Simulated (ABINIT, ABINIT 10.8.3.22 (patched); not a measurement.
# BaTe (Fm-3m): RPA correlation energy against the basis

Wanted: RPA correlation energy of BaTe (Fm-3m), with cost.

Program: ABINIT 10.8.3.22 (patched build). Level of theory: PBE and many-body steps on it, plane waves. Results are calculated unless marked as measured.

The database entry behind the starting cell differs from later determinations by our own check (about 0.2 % short), so it need not match the best structure at ambient conditions.

## Step 1: Starting point

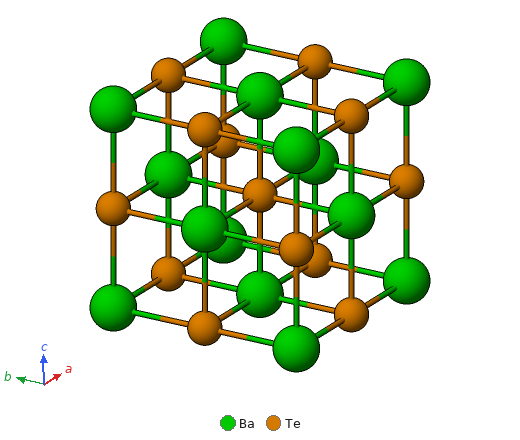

Start, viewed from a free direction; barium green, tellurium orange. This picture shows the conventional cell, with its axes. Some periodic images of atoms are drawn too.

The cell and positions come from the Crystallography Open Database and are kept as given unless a step says otherwise. Spin-orbit coupling is left out unless a step names it.

## Step 2: Empty states on the mesh, 2×2×2 mesh, 293 bands

This step: ABINIT 10.8.3.22 (patched build); DFT, PBE, plane waves, norm-conserving pseudopotentials.

The sums over transitions need many empty states on a uniform mesh; this step solves for them.

Input file run.abi:

```
acell 3*1.0 Angstrom
rprim 
  -0.000000000000 3.493000000000 3.493000000000
  3.493000000000 -0.000000000000 3.493000000000
  3.493000000000 3.493000000000 -0.000000000000
ntypat 2
znucl 56 52
natom 2
typat 1 2
xred 
  0.000000000000 0.000000000000 0.000000000000
  0.500000000000 0.500000000000 0.500000000000
pp_dirpath "pseudos"
pseudos "Ba.upf, Te.upf"
ecut 34
ngkpt 2 2 2
nshiftk 1
shiftk 0 0 0
kptopt 1
chksymbreak 0
iscf -2
irdden 1
istwfk *1
nband 293
nbdbuf 26
tolwfr 1e-09
nstep 60
prtvol 0
indata_prefix "in"
outdata_prefix "out"
tmpdata_prefix "tmp"
```

Run with:

```bash
$ abinit run.abi > log
```

Numbers of over 12 decimals in the logs are rounded to 6 here.

Log:

```text
.Version 10.8.3.22 of ABINIT. v10.8.2 released Aug 2026.

 Symmetries : space group Fm -3 m (#225); Bravais cF (face-center cubic)
[... echo of the input left out ...]
== DATASET  1 ==================================================================
-   mpi_nproc: 1, omp_nthreads: -1 (-1 if OMP is not activated)

--- !DatasetInfo
iteration_state: {dtset: 1, }
dimensions: {natom: 2, nkpt: 3, mband: 293, nsppol: 1, nspinor: 1, nspden: 1, mpw: 5577, }
cutoff_energies: {ecut:  34.0, pawecutdg:  -1.0, }
electrons: {nelect:   2.60000000E+01, charge:   0.00000000E+00, occopt:   1.00000000E+00, tsmear:   1.00000000E-02, }

 Real(R)+Recip(G) space primitive vectors, cartesian coordinates (Bohr,Bohr^-1):
 R(1)=  0.0000000  6.6008134  6.6008134  G(1)= -0.0757482  0.0757482  0.0757482
 R(2)=  6.6008134  0.0000000  6.6008134  G(2)=  0.0757482 -0.0757482  0.0757482
 R(3)=  6.6008134  6.6008134  0.0000000  G(3)=  0.0757482  0.0757482 -0.0757482
 Unit cell volume ucvol=  5.7520461E+02 bohr^3
 Angles (23,13,12)=  6.00000000E+01  6.00000000E+01  6.00000000E+01 degrees

 getcut: wavevector=  0.0000  0.0000  0.0000  ngfft=  50  50  50
         ecut(hartree)=     34.000   => boxcut(ratio)=   2.04139

--- Pseudopotential description ------------------------------------------------
- Ba Generated using ONCVPSP code by D. R. Hamann
- 56.00000  10.00000  171031                  znucl, zion, pspdat
12 -101130 2 -1 1958                          pspcod,pspxc,lmax,lloc,mmax
     nproj     2     2     2
  pspatm : epsatm=   26.75150155
         --- l  ekb(1:nproj) -->
             0    6.667868    0.674319
             1    5.008801    0.408242
             2    2.532546    0.415477
 pspatm: atomic psp has been read  and splines computed

- Te Generated using ONCVPSP code by D. R. Hamann
- 52.00000  16.00000  171031                  znucl, zion, pspdat
12 -101130 2 -1 1294                          pspcod,pspxc,lmax,lloc,mmax
     nproj     2     2     2
  pspatm : epsatm=   36.72599971
         --- l  ekb(1:nproj) -->
[...]
pspatm: atomic psp has been read  and splines computed

--------------------------------------------------------------------------------

================================================================================
 prteigrs : about to open file out_EIG
 Non-SCF case, kpt    1 (  0.00000  0.00000  0.00000), residuals and eigenvalues=
  8.26E-11  9.03E-10  5.55E-10  5.24E-10  4.46E-10  1.48E-10  6.53E-11  1.23E-10
  2.78E-10  1.15E-10  5.96E-11  1.22E-10  2.95E-10  1.47E-10  1.08E-10  1.67E-10
  9.63E-10  8.16E-11  1.12E-10  5.05E-10  4.57E-11  9.62E-11  1.47E-10  4.33E-11
[...]
1.16E-04  3.44E-05  1.84E-04  2.46E-04  4.28E-04
 -1.1524E+00 -1.1524E+00 -1.1520E+00 -1.1520E+00 -1.1520E+00 -8.5830E-01
 -3.1210E-01 -3.1210E-01 -3.1210E-01 -2.1706E-01  1.3362E-01  1.3362E-01
  1.3362E-01  2.4209E-01  2.4232E-01  2.4232E-01  2.4232E-01  2.6525E-01
[...]
4.3090E+00  4.3500E+00  4.3535E+00  4.3535E+00  4.3944E+00  4.3944E+00
  4.3944E+00  4.4006E+00  4.4277E+00  4.4277E+00  4.4551E+00  4.4551E+00
  4.4552E+00  4.4817E+00  4.4818E+00  4.4819E+00  4.5715E+00
 prteigrs : prtvol=0 or 1, do not print more k-points.

--- !ResultsGS
iteration_state: {dtset: 1, }
comment   : Summary of ground state results
lattice_vectors:
- [ -0.0000000,   6.6008134,   6.6008134, ]
- [  6.6008134,  -0.0000000,   6.6008134, ]
- [  6.6008134,   6.6008134,  -0.0000000, ]
lattice_lengths: [   9.33496,    9.33496,    9.33496, ]
lattice_angles: [ 60.000,  60.000,  60.000, ] # degrees, (23, 13, 12)
lattice_volume:   5.7520461E+02
convergence: {deltae:  0.000E+00, res2:  0.000E+00, residm:  9.906E-10, diffor:  0.000E+00, }
etotal    :  -1.33080750E+02
entropy   :   0.00000000E+00
fermie    :   1.33616166E-01
cartesian_stress_tensor: null
pressure_GPa: null
xred      :
- [  0.0000E+00,   0.0000E+00,   0.0000E+00, Ba]
- [  5.0000E-01,   5.0000E-01,   5.0000E-01, Te]
cartesian_forces: null
force_length_stats: {min: null, max: null, mean: null, }

 Integrated electronic density in atomic spheres:
 ------------------------------------------------
 Atom  Sphere_radius  Integrated_density
[...]
================================================================================

 ----iterations are completed or convergence reached----

 Mean square residual over all n,k,spin=   33.109E-11; max=  99.056E-11
 reduced coordinates (array xred) for    2 atoms
       0.000000000000      0.000000000000      0.000000000000
       0.500000000000      0.500000000000      0.500000000000

 cartesian coordinates (angstrom) at end:
    1      0.000000     0.000000     0.000000
    2      3.493000     3.493000     3.493000
 length scales=  1.889726125908  1.889726125908  1.889726125908 bohr
              =  1.000000000000  1.000000000000  1.000000000000 angstroms
 prteigrs : about to open file out_EIG
 Eigenvalues (hartree) for nkpt=   3  k points:
 kpt#   1, nband=293, wtk=  0.12500, kpt=  0.0000  0.0000  0.0000 (reduced coord)
[...]
4.13917    4.28700    4.30905    4.30905    4.30905    4.34997    4.35348    4.35348
   4.39439    4.39439    4.39439    4.40059    4.42767    4.42768    4.45514    4.45515
   4.45520    4.48171    4.48183    4.48193    4.57146
 prteigrs : prtvol=0 or 1, do not print more k-points.

== END DATASET(S) ==============================================================
================================================================================

 -outvars: echo values of variables after computation  --------
            nband         293
             nkpt           3
          spgroup         225
 [... the other variables as echoed above ...]

 Calculation completed.
```

Wall time 3.3 min (1 MPI rank of Arm Neoverse V2, shared host); peak memory 0.16 GiB.

This step gave:

```yaml
gap: 1.541 eV
k_of_the_valence_top: 0, 0, 0
k_of_the_conduction_bottom: 0.5, 0.5, 0
least_direct_gap: 1.914 eV
k_points_computed: 3
lowest_point_of_the_top_converged_band_above_the_valence_top: 108.2774 eV
```

On this mesh the gap is 1.541 eV.

The density comes from a self-consistent run that is not shown.

## Step 3: RPA energy: 2×2×2 mesh, 54 bands, screening to 43.5 eV

The RPA dielectric matrix is built and inverted for each q.

This step: RPA screening on PBE, plane waves, norm-conserving pseudopotentials.

Edit run.abi of step 2 so:

```diff
@@ -20,10 +20,15 @@
 chksymbreak 0
-iscf -2
-irdden 1
 istwfk *1
-nband 293
-nbdbuf 26
-tolwfr 1e-09
-nstep 60
-prtvol 0
+occopt 1
+irdwfk 1
+optdriver 3
+nband 54
+ecuteps 1.6
+inclvkb 2
+awtr 1
+symchi 1
+gwcalctyp 1
+nfreqre 0
+nfreqim 8
+gwrpacorr 1
 indata_prefix "in"
```

Run with:

```bash
$ abinit run.abi > log
```

Log:

```text
.Version 10.8.3.22 of ABINIT. v10.8.2 released Aug 2026.

 Symmetries : space group Fm -3 m (#225); Bravais cF (face-center cubic)
[... echo of the input left out ...]
== DATASET  1 ==================================================================
-   mpi_nproc: 1, omp_nthreads: -1 (-1 if OMP is not activated)

--- !DatasetInfo
iteration_state: {dtset: 1, }
dimensions: {natom: 2, nkpt: 3, mband: 54, nsppol: 1, nspinor: 1, nspden: 1, mpw: 5577, }
cutoff_energies: {ecut:  34.0, pawecutdg:  -1.0, }
electrons: {nelect:   2.60000000E+01, charge:   0.00000000E+00, occopt:   1.00000000E+00, tsmear:   1.00000000E-02, }

 SCREENING: Calculation of the susceptibility and dielectric matrices

 Based on a program developped by R.W. Godby, V. Olevano, G. Onida, and L. Reining.
 Incorporated in ABINIT by V. Olevano, G.-M. Rignanese, and M. Torrent.
.Using double precision arithmetic ; gwpc =  8

[... cell and pseudopotentials left out ...]
--------------------------------------------------------------------------------

 ==== K-mesh for the wavefunctions ====
 Number of points in the irreducible wedge :     3
[... list of points left out ...]
 Together with 48 symmetry operations and time-reversal symmetry
 yields     8 points in the full Brillouin Zone.

 ==== Q-mesh for the screening function ====
 Number of points in the irreducible wedge :     3
[... list of points left out ...]
 Together with 48 symmetry operations and time-reversal symmetry
 yields     8 points in the full Brillouin Zone.

 setmesh: FFT mesh size selected  =    30x   30x   30
          total number of points  =        27000

 vcoul_init : cutoff-mode = AUXILIARY_FUNCTION
 q-points for optical limit:   1
     1)      0.000010    0.000020    0.000030

- screening: taking advantage of time-reversal symmetry
- Maximum band index for partially occupied states nbvw = 13
- Remaining bands to be divided among processors   nbcw = 41
- Number of bands treated by each node ~41

 Number of electrons calculated from density =   26.0000; Expected =   26.0000
 average of density, n =  0.045201
 r_s =    1.7415
 omega_plasma =   20.5084 [eV]

 calculating chi0 at frequencies [eV] :
  1    0.000000E+00    0.000000E+00
  2    0.000000E+00    1.343289E+03
  3    0.000000E+00    2.404413E+02
[...]
8    0.000000E+00    3.079585E+00
  9    0.000000E+00    5.512287E-01

--------------------------------------------------------------------------------
  q-point number  1        q = ( 0.000000, 0.000000, 0.000000) [r.l.u.]
--------------------------------------------------------------------------------
[... chi0 elements left out ...]
  [... further frequencies ...]

 For q-point:  0.000010 0.000020 0.000030
  dielectric constant =  11.5275
  dielectric constant without local fields =  13.8371

  Average fulfillment of the sum rule on Im[epsilon] for q-point    1 :     52.94  [%]
[... wings left out ...]
  q-point number  2        q = ( 0.500000, 0.000000, 0.000000) [r.l.u.]
--------------------------------------------------------------------------------
[... chi0 elements left out ...]
  [... further frequencies ...]

  Average fulfillment of the sum rule on Im[epsilon] for q-point    2 :     62.20  [%]

 [... 1 further q-points ...]
```

Run time: 6.5 s. Hardware: 1 MPI rank; peak memory 0.19 GiB.

This step gave:

```
ε∞ with local fields, on this mesh, along the program's q direction : 11.53
the same without local fields                                       : 13.84
plasma frequency                                                    : 20.51 eV
plane waves in the screening matrix                                 : 59
RPA correlation energy                                              : -10.64 eV
```

Local fields lower ε∞ by 17 %. On a Γ-centred mesh this coarse the value itself is usually too large, while a short band sum pulls it down.

## Step 4: RPA energy: 2×2×2 mesh, 102 bands, screening to 70.7 eV

Edit run.abi of step 3 so:

```diff
@@ -24,4 +24,4 @@
 optdriver 3
-nband 54
-ecuteps 1.6
+nband 102
+ecuteps 2.6
 inclvkb 2
```

Run with:

```bash
$ abinit run.abi > log
```

Log:

```text
.Version 10.8.3.22 of ABINIT. v10.8.2 released Aug 2026.

 Symmetries : space group Fm -3 m (#225); Bravais cF (face-center cubic)
[... echo of the input left out ...]
== DATASET  1 ==================================================================
-   mpi_nproc: 1, omp_nthreads: -1 (-1 if OMP is not activated)

--- !DatasetInfo
iteration_state: {dtset: 1, }
dimensions: {natom: 2, nkpt: 3, mband: 102, nsppol: 1, nspinor: 1, nspden: 1, mpw: 5577, }
cutoff_energies: {ecut:  34.0, pawecutdg:  -1.0, }
electrons: {nelect:   2.60000000E+01, charge:   0.00000000E+00, occopt:   1.00000000E+00, tsmear:   1.00000000E-02, }

 SCREENING: Calculation of the susceptibility and dielectric matrices

 Based on a program developped by R.W. Godby, V. Olevano, G. Onida, and L. Reining.
 Incorporated in ABINIT by V. Olevano, G.-M. Rignanese, and M. Torrent.
.Using double precision arithmetic ; gwpc =  8

[... cell and pseudopotentials left out ...]
--------------------------------------------------------------------------------

 ==== K-mesh for the wavefunctions ====
 Number of points in the irreducible wedge :     3
[...]
- Number of bands treated by each node ~89

 Number of electrons calculated from density =   26.0000; Expected =   26.0000
 average of density, n =  0.045201
 r_s =    1.7415
 omega_plasma =   20.5084 [eV]

 calculating chi0 at frequencies [eV] :
  1    0.000000E+00    0.000000E+00
  2    0.000000E+00    1.343289E+03
  3    0.000000E+00    2.404413E+02
[...]
8    0.000000E+00    3.079585E+00
  9    0.000000E+00    5.512287E-01

--------------------------------------------------------------------------------
  q-point number  1        q = ( 0.000000, 0.000000, 0.000000) [r.l.u.]
--------------------------------------------------------------------------------
[... chi0 elements left out ...]
  [... further frequencies ...]

 For q-point:  0.000010 0.000020 0.000030
  dielectric constant =  11.4733
  dielectric constant without local fields =  13.8526

  Average fulfillment of the sum rule on Im[epsilon] for q-point    1 :     73.10  [%]
[... wings left out ...]
  q-point number  2        q = ( 0.500000, 0.000000, 0.000000) [r.l.u.]
--------------------------------------------------------------------------------
[... chi0 elements left out ...]
  [... further frequencies ...]

  Average fulfillment of the sum rule on Im[epsilon] for q-point    2 :     81.03  [%]

 [... 1 further q-points ...]
```

Run time: 14 s. Hardware: 1 MPI rank; peak memory 0.27 GiB.

Numbers from this step:

| Quantity | Value |
| --- | --- |
| ε∞ with local fields, on this mesh, along the program's q direction | 11.47 |
| the same without local fields | 13.85 |
| plasma frequency | 20.51 eV |
| plane waves in the screening matrix | 113 |
| RPA correlation energy | -15.77 eV |

## Step 5: RPA energy: 2×2×2 mesh, 178 bands, screening to 108.8 eV

Edit run.abi of step 4 so:

```diff
@@ -24,4 +24,4 @@
 optdriver 3
-nband 102
-ecuteps 2.6
+nband 178
+ecuteps 4
 inclvkb 2
```

Run with:

```bash
$ abinit run.abi > log
```

Log:

```text
.Version 10.8.3.22 of ABINIT. v10.8.2 released Aug 2026.

 Symmetries : space group Fm -3 m (#225); Bravais cF (face-center cubic)
[... echo of the input left out ...]
== DATASET  1 ==================================================================
-   mpi_nproc: 1, omp_nthreads: -1 (-1 if OMP is not activated)

--- !DatasetInfo
iteration_state: {dtset: 1, }
dimensions: {natom: 2, nkpt: 3, mband: 178, nsppol: 1, nspinor: 1, nspden: 1, mpw: 5577, }
cutoff_energies: {ecut:  34.0, pawecutdg:  -1.0, }
[...]
[... chi0 elements left out ...]
  [... further frequencies ...]

 For q-point:  0.000010 0.000020 0.000030
  dielectric constant =  11.4634
  dielectric constant without local fields =  13.8606

  Average fulfillment of the sum rule on Im[epsilon] for q-point    1 :     90.00  [%]
[... wings left out ...]
  q-point number  2        q = ( 0.500000, 0.000000, 0.000000) [r.l.u.]
--------------------------------------------------------------------------------
[... chi0 elements left out ...]
  [... further frequencies ...]

  Average fulfillment of the sum rule on Im[epsilon] for q-point    2 :     98.16  [%]

 [... 1 further q-points ...]
```

It took 37 s on 1 MPI rank; peak memory 0.52 GiB.

This step gave:

```
ε∞ with local fields, on this mesh, along the program's q direction : 11.46
the same without local fields                                       : 13.86
plasma frequency                                                    : 20.51 eV
plane waves in the screening matrix                                 : 229
RPA correlation energy                                              : -20.89 eV
```

## Step 6: RPA energy: 2×2×2 mesh, 267 bands, screening to 144.2 eV

Edit run.abi of step 5 so:

```diff
@@ -24,4 +24,4 @@
 optdriver 3
-nband 178
-ecuteps 4
+nband 267
+ecuteps 5.3
 inclvkb 2
```

Run with:

```bash
$ abinit run.abi > log
```

Log:

```text
.Version 10.8.3.22 of ABINIT. v10.8.2 released Aug 2026.

 Symmetries : space group Fm -3 m (#225); Bravais cF (face-center cubic)
[... echo of the input left out ...]
== DATASET  1 ==================================================================
-   mpi_nproc: 1, omp_nthreads: -1 (-1 if OMP is not activated)

--- !DatasetInfo
iteration_state: {dtset: 1, }
dimensions: {natom: 2, nkpt: 3, mband: 267, nsppol: 1, nspinor: 1, nspden: 1, mpw: 5577, }
cutoff_energies: {ecut:  34.0, pawecutdg:  -1.0, }
[...]
[... chi0 elements left out ...]
  [... further frequencies ...]

 For q-point:  0.000010 0.000020 0.000030
  dielectric constant =  11.4608
  dielectric constant without local fields =  13.8644

  Average fulfillment of the sum rule on Im[epsilon] for q-point    1 :    104.37  [%]
[... wings left out ...]
  q-point number  2        q = ( 0.500000, 0.000000, 0.000000) [r.l.u.]
--------------------------------------------------------------------------------
[... chi0 elements left out ...]
  [... further frequencies ...]

  Average fulfillment of the sum rule on Im[epsilon] for q-point    2 :    112.76  [%]

 [... 1 further q-points ...]
```

The job ended after 75 s (1 MPI rank; peak memory 0.73 GiB).

This step gave:

| Quantity | Value |
| --- | --- |
| ε∞ with local fields, on this mesh, along the program's q direction | 11.46 |
| the same without local fields | 13.86 |
| plasma frequency | 20.51 eV |
| plane waves in the screening matrix | 331 |
| RPA correlation energy | -24.59 eV |

## Step 7: RPA energy: 2×2×2 mesh, 102 bands, screening to 136.1 eV, 2 frequencies

Edit run.abi of step 6 so:

```diff
@@ -24,4 +24,4 @@
 optdriver 3
-nband 267
-ecuteps 5.3
+nband 102
+ecuteps 5
 inclvkb 2
@@ -31,3 +31,3 @@
 nfreqre 0
-nfreqim 8
+nfreqim 2
 gwrpacorr 1
```

Run with:

```bash
$ abinit run.abi > log
```

Log:

```text
.Version 10.8.3.22 of ABINIT. v10.8.2 released Aug 2026.

 Symmetries : space group Fm -3 m (#225); Bravais cF (face-center cubic)
[... echo of the input left out ...]
== DATASET  1 ==================================================================
-   mpi_nproc: 1, omp_nthreads: -1 (-1 if OMP is not activated)

--- !DatasetInfo
iteration_state: {dtset: 1, }
dimensions: {natom: 2, nkpt: 3, mband: 102, nsppol: 1, nspinor: 1, nspden: 1, mpw: 5577, }
cutoff_energies: {ecut:  34.0, pawecutdg:  -1.0, }
[...]
[... chi0 elements left out ...]
  [... further frequencies ...]

 For q-point:  0.000010 0.000020 0.000030
  dielectric constant =  11.4521
  dielectric constant without local fields =  13.8526

  Average fulfillment of the sum rule on Im[epsilon] for q-point    1 :     70.94  [%]
[... wings left out ...]
  q-point number  2        q = ( 0.500000, 0.000000, 0.000000) [r.l.u.]
--------------------------------------------------------------------------------
[... chi0 elements left out ...]
  [... further frequencies ...]

  Average fulfillment of the sum rule on Im[epsilon] for q-point    2 :     79.30  [%]

 [... 1 further q-points ...]
```

It took 19 s on 1 MPI rank; peak memory 0.34 GiB.

This step gave:

| Property | Result |
| --- | --- |
| ε∞ with local fields, on this mesh, along the program's q direction | 11.45 |
| the same without local fields | 13.85 |
| plasma frequency | 20.51 eV |
| plane waves in the screening matrix | 331 |
| RPA correlation energy | -17.46 eV |

## Step 8: The rungs together

Times are wall times on 1 MPI rank of Arm Neoverse V2, shared host, good to a factor of about two.

```tsv
bands	cutoff (eV)	plane waves	frequencies	E_c (eV/atom)	time
54	43.5	59	8	-5.321	6.5 s
102	70.7	113	8	-7.887	14 s
178	108.8	229	8	-10.443	37 s
267	144.2	331	8	-12.293	75 s
102	136.1	331	2	-8.729	19 s
```

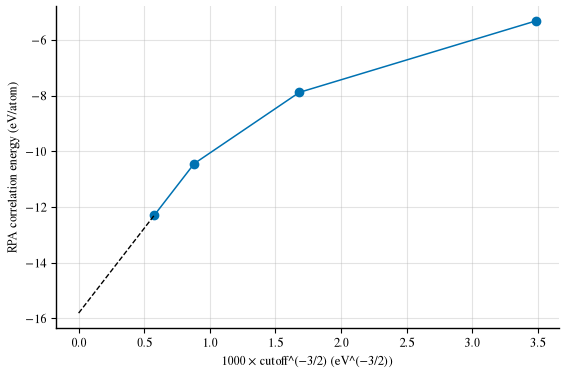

Correlation energy against the cutoff to the power −3/2; dashed, the line to the limit.

## Step 9: Results

```yaml
2x2x2_mesh_54_bands_screening_to_43p5_ev: -5.321 eV/atom
2x2x2_mesh_102_bands_screening_to_70p7_ev: -7.887 eV/atom
2x2x2_mesh_178_bands_screening_to_108p8_ev: -10.443 eV/atom
2x2x2_mesh_267_bands_screening_to_144p2_ev: -12.293 eV/atom
limit_by_the_two_highest_rungs: -15.81 eV/atom
```

Rows off the diagonal of bands and cutoff are checks and stay out of the ladder. The energy is still falling: −1.850 eV/atom over the last rung. A line in cutoff^(−3/2) puts the limit near -15.81 eV/atom, 29 % beyond the top rung; the pair below gives -13.26, so the estimate is rough. The value holds the valence electrons of these pseudopotentials alone, on one mesh; differences between structures converge far faster than the total.

[Paths, hosts, dates, memory and timing lines, banners, echoed tables and standing remarks are left out of the program output.]

[Logs are printed without paths, hosts, clocks, repeated set-up lines and the standing remarks that a program may print on its own settings, such as how far it seeks lower states.]

[Runs of the session that timed out or met a known fault of the program may be left out.]

[Hosts, paths, dates, database ids (printed as entryN), source tags and the programs' standing remarks are cut or masked in the printed files.]

[G0W0 gaps are taken among the corrected bands and points alone; a level outside them can change the order at an edge.]

[Where the unnamed code stands beside ABINIT at settings called matched, ABINIT's density can come from a denser mesh and the files from another edition; pairs whose starting gaps differed by over 0.03 eV were left out, so agreement reads better than it is.]
